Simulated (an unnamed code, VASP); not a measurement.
**MgSe: VASP beside the unnamed code**

One calculation is typed for both programs; each brings its own data sets and cutoff. How far apart do they land? The cell comes out of the VASP series on this material, whose earlier steps may have relaxed, scaled or displaced it; both programs get it as it stands.

Main program and level: unnamed code; plane waves, with VASP 6.6.1 beside it; relaxation of cell and atoms at r2SCAN.

## Step 1: The starting structure

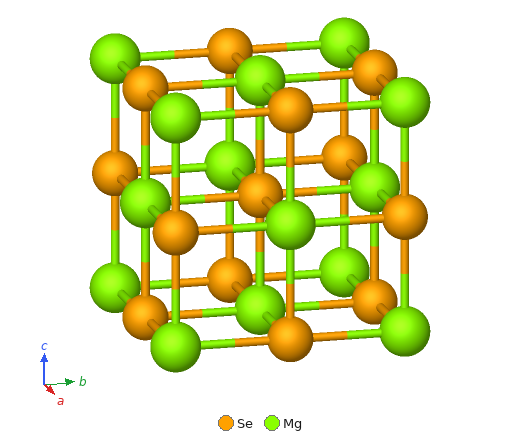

The cell as given, slightly off an axis (selenium orange, magnesium green). This picture shows the conventional cell, with its axes. Some periodic images of atoms are drawn too.

## Step 2: unnamed code: relaxation of cell and atoms, r2SCAN

The unnamed code runs on its default PAW (the set named soft_2) files.

The relaxed volume is the usual yardstick between codes: its relative difference is about their pressure difference at one cell divided by the bulk modulus.

The input, input.yaml:

```yaml
crystal:
  lattice:
    - [0.0, 2.7318508979, 2.7318508979]
    - [2.7318508979, 0.0, 2.7318508979]
    - [2.7318508979, 2.7318508979, 0.0]
  atoms:
    - { symbol: Se, position: [0.5, 0.5, 0.5] }
    - { symbol: Mg, position: [0.0, 0.0, 0.0] }
hamiltonian:
  xc: r2scan
  pseudopotentials: { kind: paw }
kpoints:
  mp_grid: { grid: [8, 8, 8] }
scf:
  occupations: { method: gaussian, width: 0.03 }
relax:
  f_tol: 0.01
  max_steps: 60
  cell: { stress_tol: 0.05 }
output:
  forces: true
  stress: true
```

Started as:

```sh
$ dft run input.yaml --threads 4 --pin off --max-ram 9216MiB --backend cpu --events-out ev --progress --plain --runs-dir out
```

Numbers of over 12 decimals in the logs are rounded to 6 here.

The program printed:

```text
Engine: dft, aarch64-unknown-linux-gnu
Pseudopotentials: kind: paw
Pseudopotential: Se, paw, valence charge 16, recommended cutoff 500 eV (meta_gga), Se.paw
Pseudopotential: Mg, paw, valence charge 10, recommended cutoff 500 eV (meta_gga), Mg.paw
Functional definition: r2SCAN
  parameter k0 = 0.174
  parameter k1 = 0.065
  parameter a1 = 4.9479
  exchange = r2scan_x(k0 = k0, k1 = k1, a1 = a1)
  correlation = r2scan_c
Crystal: 2 atoms, lattice volume = 40.776 Å³
Basis set: ecut = 500 eV, 1037 PW (Γ), exchange–correlation on 120×120×120 points (64 copies of the dense FFT grid, shifted against one another)
Bands: 17, of which v1, the nominal top of the filled ones, is band 13 counted from 1 (12 counted from 0)
Symmetry: 48 space group operations
Space group: Fm-3m (ITA 225), of the structure as read, at distance tolerance 3.4e-5 Å
k-points: 29 of 512
Non-local potential: Se, projectors of the file, l = 0: 2, l = 1: 2, l = 2: 3, l = 3: 1
Non-local potential: Mg, projectors of the file, l = 0: 3, l = 1: 2, l = 2: 1
PAW form: soft (Blöchl's): semilocal exchange-correlation on the pseudo side does not see the compensation charge
PAW frozen core: Se, regenerated for the run's functional (the file was generated under x = pbe(κ = 0.804, μ = 0.219515), c = pbe(β = 0.066725))
PAW frozen core: Mg, regenerated for the run's functional (the file was generated under x = pbe(κ = 0.804, μ = 0.219515), c = pbe(β = 0.066725))
PAW one-centre angular grid: Se, 590 points (default); XC on 160 Gauss nodes
PAW one-centre angular grid: Mg, 302 points (default); XC on 224 Gauss nodes
Initial density: superposition of atomic densities (neutral atoms: chi_scale 0, normalization atom), corrected by the library's trained network
Initial wavefunctions: pseudopotential atomic-orbital guess
Functional: x = r2scan, c = r2scan; τ floored in thin density (d = 2e-4 eV/Å³)
SCF iter   1: F=—  HF=-7407.415761 eV  |F-HF|=—  |Δ(HF+E_count)|=         —  Δρ=6.56e-3  dr2=1.24e-2  dr2_τ=7.40e-3  ethr=1.77e-3  ⟨swp⟩=6.1  Hψ=2422  notcnv=0
preconditioner: auto → none  [insulator: Δε(μ)=2.471 eV  Ē_g=12.115 eV  σ=0.030 eV  W_gap=1.00  n_scr=14 (ndim 8)  ℏωp=16.4 eV  f_vac=0.000  D(μ)=0.00/eV (n_scr^D=0)  ε∞_Penn≈2.8]
SCF iter   2: F=—  HF=-7407.455196 eV  |F-HF|=—  |Δ(HF+E_count)|=   3.94e-2  Δρ=2.39e-3  dr2=1.69e-3  dr2_τ=8.26e-5  ethr=4.77e-5  ⟨swp⟩=2.3  Hψ=1227  notcnv=0
SCF iter   3: F=—  HF=-7407.455575 eV  |F-HF|=—  |Δ(HF+E_count)|=   3.79e-4  Δρ=6.13e-4  dr2=1.04e-4  dr2_τ=4.26e-6  ethr=6.52e-6  ⟨swp⟩=3.0  Hψ=986  notcnv=0
SCF iter   4: F=—  HF=-7407.455608 eV  |F-HF|=—  |Δ(HF+E_count)|=   3.32e-5  Δρ=1.32e-4  dr2=4.42e-6  dr2_τ=1.25e-7  ethr=3.99e-7  ⟨swp⟩=2.0  Hψ=589  notcnv=0
SCF iter   5: F=—  HF=-7407.455609 eV  |F-HF|=—  |Δ(HF+E_count)|=   6.62e-7  Δρ=2.32e-5  dr2=3.77e-7  dr2_τ=1.77e-8  ethr=1.70e-8  ⟨swp⟩=2.0  Hψ=591  notcnv=0
SCF iter   6: F=-7407.455609 eV  HF=-7407.455609 eV  |F-HF|=1.01e-8  |Δ(HF+E_count)|=   8.91e-8  Δρ=5.73e-6  dr2=9.92e-9  dr2_τ=5.46e-10  ethr=3.85e-10  ⟨swp⟩=4.0  Hψ=1616  notcnv=0
SCF 1 converged in 6 iterations: F = -7407.455609 eV  dr2 = 9.92e-9
  greatest PAW one-centre occupation: 1.000 electrons in one spin orbital (limit 2), on the Mg atom at site 1 (counted from 0), in its partial waves of l = 0
relax step   1: F+E_penalty+E_count = -7407.45560884 eV  Δ(F+E_penalty+E_count) = +0.000e0 eV  max|allowed force component| = 1.374e-29 eV/Å  Δτ_max = 0.0000 Å  P = +0.311 GPa  Ω = 40.776 Å³  (6 SCF iters, dr2 threshold 1.00e-7 eV, accepted)
[...]
relax step   2: F+E_penalty+E_count = -7407.45575242 eV  Δ(F+E_penalty+E_count) = -1.436e-4 eV  max|allowed force component| = 7.149e-30 eV/Å  Δτ_max = 0.0000 Å  P = -0.090 GPa  Ω = 41.021 Å³  energy of the carried Pulay correction = -2.361e-5 eV  (4 SCF iters, dr2 threshold 2.00e-7 eV, accepted)
[...]
relax step   3: F+E_penalty+E_count = -7407.45577359 eV  Δ(F+E_penalty+E_count) = -2.117e-5 eV  max|allowed force component| = 1.775e-29 eV/Å  Δτ_max = 0.0000 Å  P = -0.001 GPa  Ω = 40.966 Å³  energy of the carried Pulay correction = -1.828e-5 eV  (4 SCF iters, dr2 threshold 2.04e-8 eV, accepted)
[...]
relax step   4: F+E_penalty+E_count = -7407.45578882 eV  Δ(F+E_penalty+E_count) = -1.523e-5 eV  max|allowed force component| = 3.182e-29 eV/Å  Δτ_max = 0.0000 Å  P = -0.001 GPa  Ω = 40.966 Å³  stress off target by 8.18e-4 GPa  SCF on the basis re-selected at this cell (its energy is not comparable with the rows above)  (4 SCF iters)
basis re-selected at this cell: Δ(F+E_penalty+E_count) = -1.523e-5 eV, ΔP = -0.000 GPa vs the last step (what re-selecting the basis moved, of the pressure what is left beyond the Pulay correction that the steps carried, after the strain that the cell walked since its last selection, with what the two solves' SCF thresholds leave and, on support functions, any second-order correction that the steps lacked; it is no m [...]
SCF converged after 4 iterations
Free energy (F): -7407.455789 eV
Harris-Foulkes:  -7407.455789 eV  (|F-HF|=3.64e-12)
Internal energy: -7407.455789 eV  (E = F + TS)
E sigma→0 (E₀):  -7407.455789 eV
Fermi energy:    8.601050 eV
--- Per-component energies (eV) ---
  E_band       = -731.329153
  E_kinetic    = 196.877280
  E_local      = -3842.587271  (includes V_loc(G=0)·N_el)
  E_nonlocal   = -500.839297
  E_hartree    = 1695.617642
  E_xc         = -127.224765
  E_vxc        = -147.340858  (∫ρ·V_xc dr)
  E_paw        = -2221.178313  (= ΣΔE_a)
  E_vpaw       = 163.636355  (= ΣTr[D̂ρ^β])
  E_aug_tail   = -0.000209  (compensation charges beyond the density's cutoff)
  E_vtau       = 7.689538  (kinetic-family band-sum trace: ∫τ·v_τ [+ j·A + Jᵃ·Aᵃ] dr)
  E_ewald      = -2606.329877
  E_core_change = -1.790978  (= ΣΔE_core)
  E_smearing   = -0.000000  (= −TS)
  E_closure    = -0.000000  (closes the sum)
  Σ components = -7407.455789   (vs F -7407.455789, Δ=0.00e0)
--- Forces (eV/Å), atoms counted from 1 ---
  atom   1  Se     0.00000000    -0.00000000    -0.00000000
  atom   2  Mg    -0.00000000     0.00000000     0.00000000
  max |Σ_I F_I| component: 5.42e-29 eV/Å
--- Stress (GPa, compression-positive) ---
       -0.000818      -0.000000      -0.000000
        0.000000      -0.000818      -0.000000
        0.000000      -0.000000      -0.000818
  P = ⅓ Tr σ = -0.0008 GPa (-0.008 kbar)
--- Relaxed structure (3 steps of the walk, 3 accepted, 1 SCFs on fresh bases) ---
  F+E_penalty+E_count = -7407.45578882 eV   max|allowed force component| = 3.182e-29 eV/Å   (the final SCF, on the basis selected at the relaxed cell)
  cell:  # Å, volume = 40.9658 Å³
    - [0, 2.736091, 2.736091]
    - [2.736091, 0, 2.736091]
    - [2.736091, 2.736091, 0]
  atoms:
    - { symbol: Se, position: [0.500000, 0.500000, 0.500000] }
    - { symbol: Mg, position: [0, 0, 0] }
```

Wall time 5.3 s (4 threads of Arm Neoverse N1, shared host); peak memory 0.43 GiB; 17 s of CPU time.

## Step 3: VASP: relaxation of cell and atoms, r2SCAN

The same cell, functional, mesh and smearing now go to VASP, with its own data sets and cutoff.

Lines of VASP's logs that name or quote its potential files are left out.

The input, INCAR:

```
SYSTEM = MgSe
PREC = Accurate
ENCUT = 450
EDIFF = 1E-06
NELM = 100
ISMEAR = 0
SIGMA = 0.03
LREAL = .FALSE.
ALGO = Normal
METAGGA = R2SCAN
LASPH = .TRUE.
NBANDS = 10
LORBIT = 11
LWAVE = .FALSE.
LCHARG = .FALSE.
KPAR = 4
IBRION = 2
NSW = 50
ISIF = 3
EDIFFG = -0.006
```

The input, POSCAR:

```
MgSe
1.0
    0.0000000000      2.7318508979      2.7318508979
    2.7318508979      0.0000000000      2.7318508979
    2.7318508979      2.7318508979      0.0000000000
Se Mg
1 1
Direct
    0.5000000000      0.5000000000      0.5000000000
    0.0000000000      0.0000000000      0.0000000000
```

The input, KPOINTS:

```
Automatic mesh
0
Gamma
8 8 8
0 0 0
```

The projector-augmented-wave data sets are Se and Mg (PBE family, release 64).

Started as:

```sh
$ mpirun -np 4 vasp_std
```

The program printed:

```text
[banner, memory and clock lines left out]
running    4 mpi-ranks, on    1 nodes
 distrk:  each k-point on    1 cores,    4 groups
 distr:  one band on    1 cores,    1 groups

 POSCAR found type information on POSCAR SeMg
 POSCAR found :  2 types and       2 ions
|                                                                             |
|               ----> ADVICE to this user running VASP <----                  |
|                                                                             |
|     You enforced a specific xc type in the INCAR file but a different       |
|     [... a line on the potential file left out ...]
|     I HOPE YOU KNOW WHAT YOU ARE DOING!                                     |
|                                                                             |

 LDA part: xc-table for (None), standard interpolation
 POSCAR, INCAR and KPOINTS ok, starting setup
 FFT: planning ... GRIDC
 FFT: planning ... GRID_SOFT
 FFT: planning ... GRID
 WAVECAR not read
 entering main loop
       N       E                     dE             d eps       ncg     rms          rms(c)
DAV:   1     0.803622636590E+01    0.80362E+01   -0.33061E+03   604   0.587E+02
DAV:   2    -0.213876286139E+02   -0.29424E+02   -0.28171E+02   744   0.964E+01
DAV:   3    -0.227191446813E+02   -0.13315E+01   -0.13280E+01   674   0.236E+01
DAV:   4    -0.227267160481E+02   -0.75714E-02   -0.75708E-02   702   0.210E+00
DAV:   5    -0.227267621740E+02   -0.46126E-04   -0.46126E-04   654   0.159E-01    0.340E+00
DAV:   6    -0.213910016862E+02    0.13358E+01   -0.86918E-01   594   0.514E+00    0.247E+00
DAV:   7    -0.213768777662E+02    0.14124E-01   -0.21899E-01   654   0.242E+00    0.102E+00
DAV:   8    -0.213793187412E+02   -0.24410E-02   -0.75506E-03   648   0.650E-01    0.153E-01
DAV:   9    -0.213792590550E+02    0.59686E-04   -0.16321E-03   638   0.205E-01    0.112E-01
DAV:  10    -0.213792486736E+02    0.10381E-04   -0.97279E-05   676   0.589E-02    0.176E-02
DAV:  11    -0.213792481540E+02    0.51965E-06   -0.65006E-06   652   0.172E-02
   1 F= -.21379248E+02 E0= -.21379248E+02  d E =-.213792E+02
 curvature:   0.00 expect dE= 0.000E+00 dE for cont linesearch  0.000E+00
 trial: gam= 0.00000 g(F)=  0.410E-60 g(S)=  0.286E-06 ort = 0.000E+00 (trialstep = 0.100E+01)
 search vector abs. value=  0.286E-06
 reached required accuracy - stopping structural energy minimisation
```

Parts of OUTCAR (step 3):

```text
ion  position               nearest neighbor table
   1  0.500  0.500  0.500-   2 2.73   2 2.73   2 2.73   2 2.73   2 2.73   2 2.73
   2  0.000  0.000  0.000-   1 2.73   1 2.73   1 2.73   1 2.73   1 2.73   1 2.73

  LATTYP: Found a face centered cubic cell.
 ALAT       =     5.4637017958

 Subroutine GETGRP returns: Found 48 space group operations
 (whereof 48 operations were pure point group operations)

The static configuration has the point symmetry O_h .

 Found     29 irreducible k-points:

   k-points           NKPTS =     29   k-points in BZ     NKDIM =     29   number of bands    NBANDS=     10

   dimension x,y,z NGX =    28 NGY =   28 NGZ =   28
   dimension x,y,z NGXF=    56 NGYF=   56 NGZF=   56

   ENCUT  =  450.0 eV  33.07 Ry    5.75 a.u.   6.68  6.68  6.68*2*pi/ulx,y,z

   NELECT =       8.0000    total number of electrons

 k-points in reciprocal lattice and weights: Automatic mesh
   0.00000000  0.00000000  0.00000000       0.002
   0.12500000  0.00000000  0.00000000       0.016
   0.25000000  0.00000000  0.00000000       0.016
   0.37500000  0.00000000  0.00000000       0.016
   0.50000000  0.00000000  0.00000000       0.008
   0.12500000  0.12500000  0.00000000       0.012
   0.25000000  0.12500000  0.00000000       0.047
   0.37500000  0.12500000  0.00000000       0.047
   0.50000000  0.12500000  0.00000000       0.047
[...]
-0.37500000  0.50000000  0.12500000       0.023
  -0.25000000  0.50000000  0.25000000       0.012

 average (electrostatic) potential at core
       1 -58.0868       2 -41.5561

 E-fermi :   3.0410

 k-point     1 :       0.0000    0.0000    0.0000
  band No.  band energies     occupation
      1     -10.4375      2.00000
      2       2.9102      2.00000
      3       2.9102      2.00000
      4       2.9102      2.00000
      5       6.3558      0.00000
      6      10.9386      0.00000
      7      10.9386      0.00000
      8      10.9386      0.00000
      9      13.4677      0.00000
    ...

 k-point     2 :       0.1250    0.0000    0.0000
  band No.  band energies     occupation
      1     -10.3015      2.00000
      2       1.7677      2.00000
      3       2.8069      2.00000
      4       2.8069      2.00000
      5       7.2495      0.00000
      6      10.6615      0.00000
      7      11.1735      0.00000
      8      11.1735      0.00000
      9      12.5432      0.00000
    ...

 k-point     3 :       0.2500    0.0000    0.0000
  band No.  band energies     occupation
      1      -9.9375      2.00000
      2      -0.0438      2.00000
      3       2.5820      2.00000
      4       2.5820      2.00000
      5       7.7687      0.00000
      6      10.6068      0.00000
      7      10.6068      0.00000
      8      11.4454      0.00000
      9      13.1944      0.00000
    ...

  Total        0.0019866      0.0019866      0.0019866      0.0000000      0.0000000     -0.0000000
  in kB        0.0780599      0.0780599      0.0780599      0.0000000      0.0000000     -0.0000000
  external PRESSURE =       0.0780599 kB  Pullay stress =       0.0000000 kB

  energy-cutoff  :      450.00
  volume of cell :       40.78
      direct lattice vectors                 reciprocal lattice vectors
     0.000000000  2.731850898  2.731850898    -0.183026094  0.183026094  0.183026094
     2.731850898  0.000000000  2.731850898     0.183026094 -0.183026094  0.183026094
     2.731850898  2.731850898  0.000000000     0.183026094  0.183026094 -0.183026094

 POSITION                                       TOTAL-FORCE (eV/Angst)
 -----------------------------------------------------------------------------------
      2.73185      2.73185      2.73185         0.000000      0.000000      0.000000
      0.00000      0.00000      0.00000        -0.000000     -0.000000     -0.000000
 -----------------------------------------------------------------------------------
    total drift:                                0.000000      0.000000      0.000000

  FREE ENERGIE OF THE ION-ELECTRON SYSTEM (eV)
  ---------------------------------------------------
  free  energy   TOTEN  =       -21.3792481540 eV

  energy  without entropy=      -21.3792481540  energy(sigma->0) =      -21.37924815

 reached required accuracy - stopping structural energy minimisation

 total charge
# of ion       s       p       d       tot
------------------------------------------
    1        1.426   2.571   0.011   4.008
    2        0.127   0.115   0.031   0.273
--------------------------------------------------
tot          1.553   2.686   0.042   4.281

[... 3 further parts left out ...]
```

CONTCAR:

```
MgSe
   1.00000000000000
     0.0000000000000000    2.7318508978999998    2.7318508978999998
     2.7318508978999998    0.0000000000000000    2.7318508978999998
     2.7318508978999998    2.7318508978999998    0.0000000000000000
  Se              Mg
     1     1
Direct
     0.5000000000000000    0.5000000000000000    0.5000000000000000
     0.0000000000000000    0.0000000000000000    0.0000000000000000
```

## Step 4: Comparison

Known differences besides the PAW data sets themselves: VASP keeps PBE cores, the unnamed code makes them for the functional; both relaxations stop at a tolerance, which leaves soft axes loose, and VASP keeps its plane-wave basis; the data sets hold 26 valence electrons in the unnamed code (default PAW (the set named soft_2) files) and 8 in VASP; the cutoff is 500 eV in the unnamed code and 450 eV in VASP; the unnamed code adds a Pulay correction to the stress that steers its cell, VASP none. Total energies have different zeros and are not compared.

Compared:

| quantity | unnamed code | VASP | difference |
| --- | --- | --- | --- |
| volume (Å³) | 40.97 | 40.78 | +0.47 % |
| edge a after relaxation, in the typed setting (Å) | 3.869 | 3.863 | +0.16 % |

The walks stopped with 0.00 GPa left in the unnamed code and 0.01 GPa in VASP; each walk ends within a tolerance, so the volume difference is uncertain by about these residues over the bulk modulus, most in soft cells.

## Step 5: Summary of results

| Quantity | Value |
| --- | --- |
| difference in volume (relaxation of cell and atoms, r2SCAN) | 0.47 % |

In words: The difference in volume is 0.47 % (relaxation of cell and atoms, r2SCAN), within the 1.2 % picked in this series as the mark of a large difference, as far as the stopping tolerances let one tell. Differences of this kind measure data sets and numerical settings, not the functional's error against experiment.

[Lines on the potential files, build, host, timing and source positions are cut from VASP's logs without a mark.]

[Logs are printed without paths, hosts, clocks, repeated set-up lines and the standing remarks that a program may print on its own settings, such as how far it seeks lower states.]

[Hosts, paths, dates, database ids (printed as entryN), source tags and the programs' standing remarks are cut or masked in the printed files.]
